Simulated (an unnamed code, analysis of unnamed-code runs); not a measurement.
**H centre (neutral interstitial F) in BaF2: hyperfine coupling against experiment**

How near does this set-up come to the measured hyperfine coupling? Subject: H centre (neutral interstitial F) in BaF2. Set-up: PBE, 96-site cell, PBE lattice, 420 eV, k: the single point 1/4 1/4 1/4 then 2x2x2 shifted 0.5 0.5 0.5, valence spin density alone. The model is a cell of 96 host atoms with 1 F put in. The isotropic coupling follows from the spin density at the nucleus, the nuclear g-factor and the total spin.

What was measured. 19F on the interstitial side, contact part, printed as 265 G: 742.7 MHz, by EPR (spin resonance) (quoted in “Geometry and charge distribution of H centres in the fluorite structure”, 1981, S Parker, K S Song, C R A Catlow and A M Stoneham, quoting earlier work (1974)). 19F on the lattice side, contact part, printed as 246 G: 689.4 MHz, by EPR (spin resonance) (quoted in “Geometry and charge distribution of H centres in the fluorite structure”, 1981, S Parker, K S Song, C R A Catlow and A M Stoneham, quoting earlier work (1974)).

Method: plane-wave PAW DFT, PBE; relaxation of all atoms of a defect supercell, in the unnamed code.

## 1. The structure

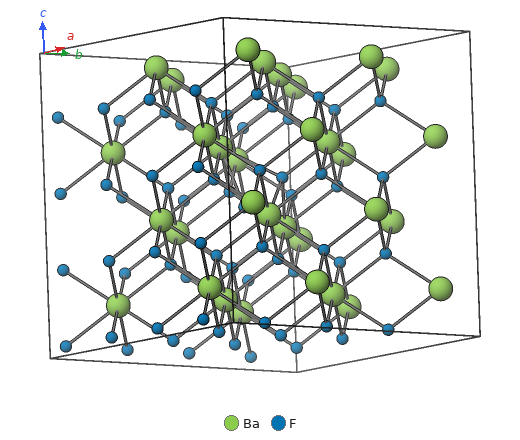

Start, viewed from a free direction; barium green, fluorine blue.

The cell holds 97 atoms: 32 Ba and 65 F. Cell: a = 12.492 Å, b = 12.492 Å, c = 12.492 Å, α = 90.0°, β = 90.0°, γ = 90.0°. It derives from BaF2 (space group Fm-3m). Nearest the centre at fractional (0.338, 0.338, 0.338): F97 at 0.81 Å, F12 at 1.16 Å, Ba27 at 2.55 Å, Ba16 at 2.55 Å, Ba50 at 2.55 Å, F6 at 2.74 Å, F7 at 2.74 Å, F8 at 2.74 Å.

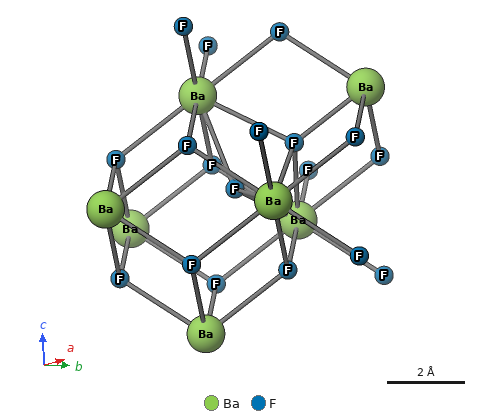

The atoms within 5 Å of the centre.

The host's primitive cell comes from a first run (plane-wave PAW DFT, PBE; relaxation of the host's cell and atoms): vectors of 4.417, 4.417 and 4.417 Å. That is 20.31 Å³ an atom, 2.2 % over the diffraction cell's volume. The supercell is built on it.

## 2. Relaxation, charge 0

Every later number rests on the structure around the defect, so the atoms are relaxed at the host's lattice first.

Contents of relax/input.yaml:

```yaml
relax:
  f_tol: 0.02
  max_steps: 80
  escape_saddle: false
crystal:
  lattice:
    - [12.49198254, 0.0, 0.0]
    - [0.0, 12.49198254, 0.0]
    - [0.0, 0.0, 12.49198254]
  atoms:
    - { symbol: Ba, position: [0.0, 0.0, 0.0] }
    - { symbol: Ba, position: [0.0, 0.25, 0.25] }
    - { symbol: Ba, position: [0.25, 0.0, 0.25] }
    - { symbol: Ba, position: [0.25, 0.25, 0.0] }
    - { symbol: F, position: [0.125, 0.125, 0.125] }
    - { symbol: F, position: [0.125, 0.375, 0.375] }
    - { symbol: F, position: [0.375, 0.125, 0.375] }
    - { symbol: F, position: [0.375, 0.375, 0.125] }
    - { symbol: F, position: [0.125, 0.125, 0.375] }
    - { symbol: F, position: [0.125, 0.375, 0.125] }
    - { symbol: F, position: [0.375, 0.125, 0.125] }
    - { symbol: F, position: [0.391178377, 0.391178377, 0.391178377] }
[... 3 atom lines left out ...]
    - { symbol: Ba, position: [0.25, 0.25, 0.5] }
    - { symbol: F, position: [0.125, 0.125, 0.625] }
[... 2 atom lines left out ...]
    - { symbol: F, position: [0.375, 0.375, 0.625] }
[... 1 atom line left out ...]
    - { symbol: F, position: [0.125, 0.375, 0.625] }
    - { symbol: F, position: [0.375, 0.125, 0.625] }
    - { symbol: F, position: [0.375, 0.375, 0.875] }
[... 2 atom lines left out ...]
    - { symbol: Ba, position: [0.25, 0.5, 0.25] }
[... 1 atom line left out ...]
    - { symbol: F, position: [0.125, 0.625, 0.125] }
[... 1 atom line left out ...]
    - { symbol: F, position: [0.375, 0.625, 0.375] }
[... 1 atom line left out ...]
    - { symbol: F, position: [0.125, 0.625, 0.375] }
[... 1 atom line left out ...]
    - { symbol: F, position: [0.375, 0.625, 0.125] }
[... 1 atom line left out ...]
    - { symbol: Ba, position: [0.0, 0.5, 0.5] }
[... 1 atom line left out ...]
    - { symbol: Ba, position: [0.25, 0.5, 0.75] }
    - { symbol: Ba, position: [0.25, 0.75, 0.5] }
    - { symbol: F, position: [0.125, 0.625, 0.625] }
[... 5 atom lines left out ...]
    - { symbol: F, position: [0.375, 0.625, 0.625] }
[... 2 atom lines left out ...]
    - { symbol: Ba, position: [0.5, 0.25, 0.25] }
[... 2 atom lines left out ...]
    - { symbol: F, position: [0.625, 0.125, 0.125] }
    - { symbol: F, position: [0.625, 0.375, 0.375] }
[... 2 atom lines left out ...]
    - { symbol: F, position: [0.625, 0.125, 0.375] }
    - { symbol: F, position: [0.625, 0.375, 0.125] }
[... 1 atom line left out ...]
    - { symbol: F, position: [0.875, 0.375, 0.375] }
    - { symbol: Ba, position: [0.5, 0.0, 0.5] }
    - { symbol: Ba, position: [0.5, 0.25, 0.75] }
[... 1 atom line left out ...]
    - { symbol: Ba, position: [0.75, 0.25, 0.5] }
    - { symbol: F, position: [0.625, 0.125, 0.625] }
[... 4 atom lines left out ...]
    - { symbol: F, position: [0.625, 0.375, 0.625] }
[... 2 atom lines left out ...]
    - { symbol: Ba, position: [0.5, 0.5, 0.0] }
    - { symbol: Ba, position: [0.5, 0.75, 0.25] }
    - { symbol: Ba, position: [0.75, 0.5, 0.25] }
[... 1 atom line left out ...]
    - { symbol: F, position: [0.625, 0.625, 0.125] }
[... 3 atom lines left out ...]
    - { symbol: F, position: [0.625, 0.625, 0.375] }
[... 3 atom lines left out ...]
    - { symbol: Ba, position: [0.5, 0.5, 0.5] }
[... 11 atom lines left out ...]
    - { symbol: F, position: [0.300504, 0.300504, 0.300504] }
basis:
  ecutwfc: 420
  xc_grid: 2
hamiltonian:
  xc: pbe
kpoints:
  mp_grid: { grid: [1, 1, 1], shift: [0.25, 0.25, 0.25] }
magnetization:
  spin_polarized: true
  initial_magnetization: 1
  spin_locking: { lock_magnetization: hard }
scf:
  occupations: { method: fermi_dirac, width: 0.01 }
  max_iter: 100
output:
  forces: true
checkpoint:
  write: "../relax.run"
  compress: false
  write_wavefunctions: true
  write_every: 100000
```

Launch:

```console
> dft run input.yaml --threads 4 --pin off --max-ram 14131MiB --backend cpu --events-out ev --progress --plain --runs-dir out
```

Numbers of over 12 decimals in the logs are rounded to 6 here.

The log of the run:

```text
[... repeated set-up lines and file paths are left out, and long positions are rounded to six places ...]
Engine: dft, x86_64-unknown-linux-gnu
Pseudopotentials: kind: paw
Pseudopotential: Ba, paw, valence charge 10, recommended cutoff 420 eV (normal), Ba.paw
Pseudopotential: F, paw, valence charge 7, recommended cutoff 420 eV (normal), F.paw
Functional definition: PBE
  parameter kappa = 0.804
  parameter beta = 0.066725
  exchange = pbe_x(kappa = kappa, mu = beta*pi^2/3)
  correlation = pbe_c(beta = beta)
Crystal: 97 atoms, lattice volume = 1949.369 Å³
Basis set: ecut = 420 eV, 38089 PW (Γ), exchange–correlation on 180×180×180 points (8 copies of the dense FFT grid, shifted against one another)
Bands: 485, of which v1, the nominal top of the filled ones, is band 388 counted from 1 (387 counted from 0)
Symmetry: 6 space group operations
Space group: R3m (ITA 160), of the structure as read, at distance tolerance 1.2e-4 Å
Magnetic group: BNS 160.65 (UNI 1295), of the structure as read, at distance tolerance 1.2e-4 Å
k-points: 1
Non-local potential: Ba, projectors of the file, l = 0: 3, l = 1: 2, l = 2: 2, l = 3: 2
Non-local potential: F, projectors of the file, l = 0: 2, l = 1: 2, l = 2: 1
PAW form: soft (Blöchl's): semilocal exchange-correlation on the pseudo side does not see the compensation charge
PAW one-centre angular grid: Ba, 194 points (default); XC on 64 Gauss nodes
PAW one-centre angular grid: F, 110 points (default); XC on 64 Gauss nodes
Initial density: superposition of atomic densities (chi_scale 0.1, normalization cell, long waves kept (reshape's long-wave potential 0.34 eV rms))
Starting moments: Σ|m| = 1 μB on 97 of 97 sites
Initial wavefunctions: pseudopotential atomic-orbital guess
Functional: x = pbe(κ = 0.804, μ = 0.219515), c = pbe(β = 0.066725)
SCF iter   1: F=—  HF=-243216.982597 eV  |F-HF|=—  |Δ(HF+E_count)|=         —  Δρ=7.26e-2 (↑7.06e-2 ↓7.26e-2)  dr2=3.67e2  dr2_m=7.75e-1  M=1.000 μB ∫|m|=1.076 μB  β_m=0.30  ethr=3.10e-3  ⟨swp⟩=7.0  Hψ=4824  notcnv=0  defer=138
preconditioner: auto → Resta (q_TF=auto, 2.340 Å⁻¹)  ε∞=4.7  [insulator: Δε(μ)=0.330 eV  Ē_g=10.614 eV  σ=0.010 eV  W_gap=1.00  n_scr=436 (ndim 8)  ℏωp=20.3 eV  f_vac=0.000  D(μ)=0.00/eV (n_scr^D=0)  ε∞_Penn≈4.7]
spin=Collinear: Resta preconditioning applied to the charge; magnetization (m = ρ↑ − ρ↓) channel mixes plain (no charge-response kernel on spin).
SCF iter   2: F=—  HF=-243139.177670 eV  |F-HF|=—  |Δ(HF+E_count)|=    7.78e1  Δρ=2.08e-2 (↑1.87e-2 ↓2.08e-2)  dr2=5.33e1  dr2_m=7.20e-1  M=1.000 μB ∫|m|=1.107 μB  β_m=0.35  ethr=3.10e-3  ⟨swp⟩=4.5  Hψ=2273  notcnv=0  defer=174
SCF iter   3: F=—  HF=-243127.472726 eV  |F-HF|=—  |Δ(HF+E_count)|=    1.17e1  Δρ=1.16e-2 (↑1.07e-2 ↓1.16e-2)  dr2=1.94e1  dr2_m=2.78e-1  M=1.000 μB ∫|m|=1.097 μB  β_m=0.68  ethr=3.10e-3  ⟨swp⟩=3.0  Hψ=1524  notcnv=0  defer=186
SCF iter   4: F=—  HF=-243122.102185 eV  |F-HF|=—  |Δ(HF+E_count)|=    5.37e0  Δρ=1.48e-2 (↑5.40e-3 ↓1.48e-2)  dr2=5.69e0  dr2_m=5.54e-1  M=1.000 μB ∫|m|=1.103 μB  β_m=0.57  ethr=2.50e-3  ⟨swp⟩=4.5  Hψ=1918  notcnv=0  defer=186
SCF iter   5: F=—  HF=-243121.421837 eV  |F-HF|=—  |Δ(HF+E_count)|=   6.80e-1  Δρ=2.95e-3 (↑2.52e-3 ↓2.95e-3)  dr2=6.24e-1  dr2_m=6.83e-3  M=1.000 μB ∫|m|=1.098 μB  β_m=0.70  ethr=7.34e-4  ⟨swp⟩=2.5  Hψ=1869  notcnv=0  defer=186
SCF iter   6: F=—  HF=-243121.767992 eV  |F-HF|=—  |Δ(HF+E_count)|=   3.46e-1  Δρ=1.40e-3 (↑1.24e-3 ↓1.40e-3)  dr2=1.29e-1  dr2_m=7.01e-4  M=1.000 μB ∫|m|=1.101 μB  β_m=0.71  ethr=8.06e-5  ⟨swp⟩=4.5  Hψ=1883  notcnv=0  defer=186
SCF iter   7: F=—  HF=-243121.860367 eV  |F-HF|=—  |Δ(HF+E_count)|=   9.24e-2  Δρ=8.80e-4 (↑5.73e-4 ↓8.80e-4)  dr2=3.17e-2  dr2_m=1.14e-3  M=1.000 μB ∫|m|=1.098 μB  β_m=0.69  ethr=1.66e-5  ⟨swp⟩=5.0  Hψ=1976  notcnv=0  defer=186
SCF iter   8: F=—  HF=-243121.892478 eV  |F-HF|=—  |Δ(HF+E_count)|=   3.21e-2  Δρ=2.45e-4 (↑1.78e-4 ↓2.45e-4)  dr2=2.84e-3  dr2_m=9.13e-5  M=1.000 μB ∫|m|=1.099 μB  β_m=0.81  ethr=4.09e-6  ⟨swp⟩=4.0  Hψ=1913  notcnv=0  defer=186
SCF iter   9: F=—  HF=-243121.901450 eV  |F-HF|=—  |Δ(HF+E_count)|=   8.97e-3  Δρ=2.30e-4 (↑1.46e-4 ↓2.30e-4)  dr2=1.89e-3  dr2_m=6.78e-5  M=1.000 μB ∫|m|=1.098 μB  β_m=0.65  ethr=3.67e-7  ⟨swp⟩=3.0  Hψ=1576  notcnv=0  defer=186
SCF iter  10: F=—  HF=-243121.901778 eV  |F-HF|=—  |Δ(HF+E_count)|=   3.29e-4  Δρ=3.13e-5 (↑2.42e-5 ↓3.13e-5)  dr2=3.91e-5  dr2_m=1.77e-6  M=1.000 μB ∫|m|=1.098 μB  β_m=0.78  ethr=2.44e-7  ⟨swp⟩=2.0  Hψ=1504  notcnv=0  defer=186
SCF iter  11: F=—  HF=-243121.901970 eV  |F-HF|=—  |Δ(HF+E_count)|=   1.92e-4  Δρ=1.82e-5 (↑1.56e-5 ↓1.82e-5)  dr2=1.36e-5  dr2_m=3.26e-7  M=1.000 μB ∫|m|=1.098 μB  β_m=0.73  ethr=1.29e-9  ⟨swp⟩=4.0  Hψ=2951  notcnv=0
SCF iter  12: F=-243121.901988 eV  HF=-243121.901986 eV  |F-HF|=1.67e-6  |Δ(HF+E_count)|=   1.58e-5  Δρ=1.07e-5 (↑7.35e-6 ↓1.07e-5)  dr2=3.89e-6  dr2_m=2.34e-7  M=1.000 μB ∫|m|=1.098 μB  ethr=1.29e-9  ⟨swp⟩=4.0  Hψ=2552  notcnv=0
SCF 1 converged in 12 iterations: F = -243121.901988 eV  dr2 = 3.89e-6
  greatest PAW one-centre occupation: 0.955 electrons in one spin orbital (limit 2), on the Ba atom at site 84 (counted from 0), in its partial waves of l = 0
relax step   1: F+E_penalty+E_count = -243121.90198794 eV  Δ(F+E_penalty+E_count) = +0.000e0 eV  max|allowed force component| = 8.411e-1 eV/Å  Δτ_max = 0.0000 Å  (12 SCF iters, dr2 threshold 1.00e-5 eV, accepted)
[... the SCF cycles and remarks between the steps are left out from here to the last step ...]
relax step   2: F+E_penalty+E_count = -243122.08294027 eV  Δ(F+E_penalty+E_count) = -1.810e-1 eV  max|allowed force component| = 4.122e-1 eV/Å  Δτ_max = 0.1997 Å  (8 SCF iters, dr2 threshold 4.42e-5 eV, accepted)
relax step   3: F+E_penalty+E_count = -243122.29669466 eV  Δ(F+E_penalty+E_count) = -2.138e-1 eV  max|allowed force component| = 6.806e-2 eV/Å  Δτ_max = 0.2000 Å  (9 SCF iters, dr2 threshold 1.06e-5 eV, accepted)
relax step   4: F+E_penalty+E_count = -243122.31538944 eV  Δ(F+E_penalty+E_count) = -1.869e-2 eV  max|allowed force component| = 4.602e-2 eV/Å  Δτ_max = 0.1324 Å  (11 SCF iters, accepted)
relax step   5: F+E_penalty+E_count = -243122.32162032 eV  Δ(F+E_penalty+E_count) = -6.231e-3 eV  max|allowed force component| = 2.184e-2 eV/Å  Δτ_max = 0.0133 Å  (8 SCF iters, accepted)
SCF iter   1: F=—  HF=-243122.317092 eV  |F-HF|=—  |Δ(HF+E_count)|=         —  Δρ=1.23e-3 (↑2.39e-4 ↓1.23e-3)  dr2=1.06e-2  dr2_m=6.95e-3  M=1.000 μB ∫|m|=1.099 μB  β_m=0.30  ethr=4.40e-6  ⟨swp⟩=5.5  Hψ=2635  notcnv=0  defer=186
SCF iter   2: F=—  HF=-243122.319353 eV  |F-HF|=—  |Δ(HF+E_count)|=   2.26e-3  Δρ=8.09e-4 (↑1.96e-4 ↓8.09e-4)  dr2=2.63e-3  dr2_m=3.13e-3  M=1.000 μB ∫|m|=1.099 μB  β_m=0.44  ethr=1.37e-6  ⟨swp⟩=2.0  Hψ=1657  notcnv=0  defer=186
SCF iter   3: F=—  HF=-243122.321958 eV  |F-HF|=—  |Δ(HF+E_count)|=   2.60e-3  Δρ=4.40e-4 (↑8.47e-5 ↓4.40e-4)  dr2=1.82e-3  dr2_m=8.83e-4  M=1.000 μB ∫|m|=1.099 μB  β_m=0.46  ethr=3.39e-7  ⟨swp⟩=2.0  Hψ=1496  notcnv=0  defer=186
SCF iter   4: F=—  HF=-243122.322570 eV  |F-HF|=—  |Δ(HF+E_count)|=   6.11e-4  Δρ=1.08e-4 (↑3.38e-5 ↓1.08e-4)  dr2=2.18e-4  dr2_m=4.88e-5  M=1.000 μB ∫|m|=1.099 μB  β_m=0.40  ethr=2.35e-7  ⟨swp⟩=2.0  Hψ=1496  notcnv=0  defer=186
SCF iter   5: F=—  HF=-243122.322564 eV  |F-HF|=—  |Δ(HF+E_count)|=   5.91e-6  Δρ=3.09e-5 (↑1.81e-5 ↓3.09e-5)  dr2=1.17e-5  dr2_m=5.33e-6  M=1.000 μB ∫|m|=1.099 μB  β_m=0.62  ethr=2.81e-8  ⟨swp⟩=2.0  Hψ=1496  notcnv=0  defer=186
SCF iter   6: F=—  HF=-243122.322619 eV  |F-HF|=—  |Δ(HF+E_count)|=   5.52e-5  Δρ=8.27e-6 (↑3.97e-6 ↓8.27e-6)  dr2=1.46e-6  dr2_m=2.94e-7  M=1.000 μB ∫|m|=1.099 μB  β_m=0.59  ethr=1.51e-9  ⟨swp⟩=2.0  Hψ=1527  notcnv=0  defer=186
SCF iter   7: F=—  HF=-243122.322619 eV  |F-HF|=—  |Δ(HF+E_count)|=   2.20e-8  Δρ=2.89e-6 (↑1.60e-6 ↓2.89e-6)  dr2=2.04e-7  dr2_m=4.17e-8  M=1.000 μB ∫|m|=1.099 μB  β_m=0.68  ethr=1.88e-10  ⟨swp⟩=2.0  Hψ=1493  notcnv=0  defer=186
SCF iter   8: F=-243122.322619 eV  HF=-243122.322619 eV  |F-HF|=1.72e-9  |Δ(HF+E_count)|=   6.17e-8  Δρ=7.98e-7 (↑5.78e-7 ↓7.98e-7)  dr2=2.52e-8  dr2_m=1.34e-9  M=1.000 μB ∫|m|=1.099 μB  ethr=1.29e-11  ⟨swp⟩=4.0  Hψ=2696  notcnv=0
SCF 6 converged in 8 iterations: F = -243122.322619 eV  dr2 = 2.52e-8
relax step   6: F+E_penalty+E_count = -243122.32261899 eV  Δ(F+E_penalty+E_count) = -9.987e-4 eV  max|allowed force component| = 6.937e-3 eV/Å  Δτ_max = 0.0235 Å  (8 SCF iters, accepted)
NSCF: frozen V_eff on 1 k-points
the band table was solved once a step of the walk had ended and its energy, with any forces and stress, was formed, with the checks that follow a solve (3621 applications of the Hamiltonian). They found nothing against the state; [...]
SCF converged after 8 iterations
Stability checked in part: among states of this total moment the steps that led to this state did not find it unstable. No probe was made; neither looks for a lower state of another moment (fixed_total_moment; see scf.lower_state_search)
Magnetization: 1.0000 μB (388.0000 up, 387.0000 down)
Absolute magnetization: 1.1011 μB (∫|ρ↑−ρ↓|, with the PAW one-centre terms)
Spin contamination: 0.0023 ħ² per cell (⟨S²⟩ above its minimum at these occupations)
Per-site moments (μB) at R_I (Å): [(0.000357212, 1.114659), (-0.000209225, 1.111507), (-0.000209225, 1.111507), [... 94 left out ...]
Free energy (F): -243122.322619 eV
Harris-Foulkes:  -243122.322619 eV  (|F-HF|=1.72e-9)
Internal energy: -243122.322619 eV  (E = F + TS)
E sigma→0 (E₀):  -243122.322619 eV
Fermi energy:    3.233991 (↑ 6.543905, ↓ 3.233750) eV
--- Per-component energies (eV) ---
  E_band       = -3422.983947
  E_kinetic    = 18861.643958
  E_local      = -50670.549196  (includes V_loc(G=0)·N_el)
  E_nonlocal   = 6584.683906
  E_hartree    = 19149.993141
  E_xc         = -10635.241031
  E_vxc        = -11074.068617  (∫ρ·V_xc dr)
  E_paw        = -180247.855532  (= ΣΔE_a)
  E_vpaw       = -5424.810240  (= ΣTr[D̂ρ^β])
  E_aug_tail   = 0.133764  (compensation charges beyond the density's cutoff)
  E_ewald      = -46165.131628
  E_smearing   = -0.000000  (= −TS)
  E_closure    = 0.000000  (closes the sum)
  Σ components = -243122.322619   (vs F -243122.322619, Δ=0.00e0)
--- Forces (eV/Å), atoms counted from 1 ---
  atom   1  Ba    -0.00249240    -0.00249240    -0.00249240
  atom   2  Ba    -0.00178163     0.00091684     0.00091684
  [... 3 atoms left out ...]
  atom   6  F      0.00693772    -0.00028257    -0.00028257
  atom   7  F     -0.00028257     0.00693772    -0.00028257
  atom   8  F     -0.00028257    -0.00028257     0.00693772
  [... 3 atoms left out ...]
  atom  12  F      0.00128356     0.00128356     0.00128356
  [... 3 atoms left out ...]
  atom  16  Ba    -0.00664193    -0.00664193    -0.00271051
  [... 10 atoms left out ...]
  atom  27  Ba    -0.00664193    -0.00271051    -0.00664193
  [... 3 atoms left out ...]
  atom  31  F      0.00593309    -0.00020933     0.00593309
  [... 18 atoms left out ...]
  atom  50  Ba    -0.00271051    -0.00664193    -0.00664193
  [... 34 atoms left out ...]
  atom  85  Ba     0.00220362     0.00220362     0.00220362
  [... 11 atoms left out ...]
  atom  97  F     -0.00285835    -0.00285835    -0.00285835
  max |Σ_I F_I| component: 3.70e-5 eV/Å
--- Band table (eV) ---
  k-point 0 ↑: bands = ["-20.0772", "-20.0285", "-19.9817", "-19.9817", [... 477 left out ...] "12.8922", "12.9257", "12.9257", "12.9773"]
  k-point 0 ↓: bands = ["-20.0673", "-20.0230", "-19.9818", "-19.9818", [... 477 left out ...] "12.8980", "12.9274", "12.9274", "12.9812"]
--- Relaxed structure (6 steps of the walk, 6 accepted, 0 SCFs on fresh bases) ---
  F+E_penalty+E_count = -243122.32261899 eV   max|allowed force component| = 6.937e-3 eV/Å
  atoms:
    - { symbol: Ba, position: [0.001479, 0.001479, 0.001479] }
    - { symbol: Ba, position: [0.002044, 0.252067, 0.252067] }
    [... 3 atoms left out ...]
    - { symbol: F, position: [0.116297, 0.381439, 0.381439] }
    - { symbol: F, position: [0.381439, 0.116297, 0.381439] }
    - { symbol: F, position: [0.381439, 0.381439, 0.116297] }
    [... 3 atoms left out ...]
    - { symbol: F, position: [0.374917, 0.374917, 0.374917] }
    [... 3 atoms left out ...]
    - { symbol: Ba, position: [0.246270, 0.246270, 0.500512] }
    [... 10 atoms left out ...]
    - { symbol: Ba, position: [0.246270, 0.500512, 0.246270] }
    [... 3 atoms left out ...]
    - { symbol: F, position: [0.375251, 0.619558, 0.375251] }
    [... 18 atoms left out ...]
    - { symbol: Ba, position: [0.500512, 0.246270, 0.246270] }
    [... 34 atoms left out ...]
    - { symbol: Ba, position: [0.503553, 0.503553, 0.503553] }
    [... 11 atoms left out ...]
    - { symbol: F, position: [0.278816, 0.278816, 0.278816] }
```

The job ended after 3.5 min (4 threads of AMD EPYC 9R45, shared host; peak memory 9.1 GiB; 14 min of CPU time).

(Part 1 of 2 ends here.)

[Logs are printed without paths, hosts, clocks, repeated set-up lines and the standing remarks that a program may print on its own settings, such as how far it seeks lower states.]

[Hosts, paths, dates, database ids (printed as entryN), source tags and the programs' standing remarks are cut or masked in the printed files.]

[For some hosts the program warned that the k-mesh of the response run may be too coarse for force constants and the static dielectric constant; such warnings are not shown here.]
